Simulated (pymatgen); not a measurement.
# What a change of the lattice constants does to the lines of RbFe₂As₂

RbFe₂As₂ (space group I4/mmm, No. 139), a = 3.638 Å and c = 15.423 Å (computed by DFT). Kinematic patterns for Cu Kα radiation (1.5418 Å), computed for this cell and for copies with all axes scaled by −2.0 % and +0.5 %.

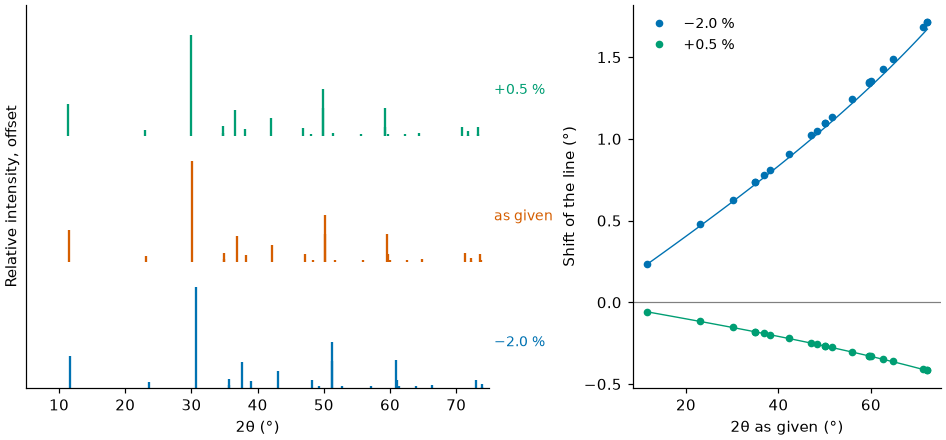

When every axis shrinks by 2.0 %, (002) at 11.47° moves by 0.24° and (1 0 11) at 72.21° by 1.72°. Differentiating Bragg's law gives Δ(2θ) = −2 tan θ · Δd/d (the curves on the right), so the same strain shifts lines at high angles most. That's why lattice constants are best taken from them.

Run times and hardware (pymatgen, X-ray powder pattern, RbFe2As2): 3 runs, 1.3 to 1.4 s each, on 1 thread of Arm Neoverse V2, shared host.
